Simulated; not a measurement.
# Density of states of Li₂O

Li₂O, cubic, space group Fm3̄m (No. 225); a = 4.610 Å. A PBE calculation by the program (a plane-wave cutoff of 420 eV and 10 × 10 × 10 k-points); the density of states was taken on 18 × 18 × 18 k-points. Zero is the top of the valence band. Much of the empty weight without a curve is what the projection leaves unassigned; the run counts them as Li 2p, though other empty shells have a part in them.

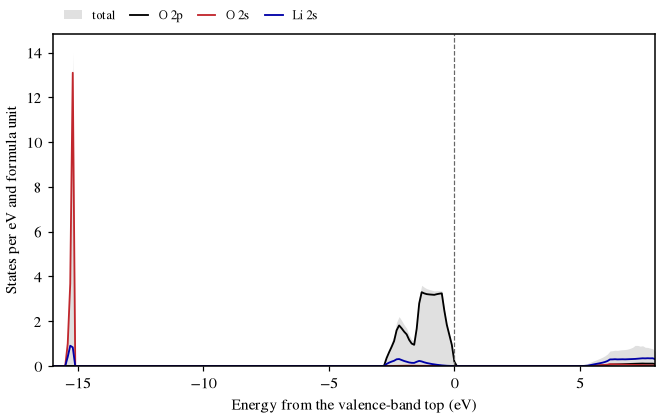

The uppermost 1 eV of the filled states is nearly all O 2p (96 %). The gap is 5.0 eV wide. The highest peak of filled states in the plot, at about −15.2 eV, is mainly O 2s (89 %) with Li 2s (11 %). The filled states in the plot form two groups, 12.5 eV from each other: 6 electrons per formula unit between −2.7 and 0.0 eV (O 2p leads) and 2 electrons per formula unit between −15.4 and −15.2 eV (O 2s leads).

PBE as a rule gives too small a gap.

Run time: 1.3 s on 2 threads of Intel Xeon 6975P-C (Granite Rapids), shared host (SCF, bands and DOS, PBE, Li2O, 3 atoms, k-mesh 10×10×10, cutoff 420 eV, dense mesh 18×18×18).
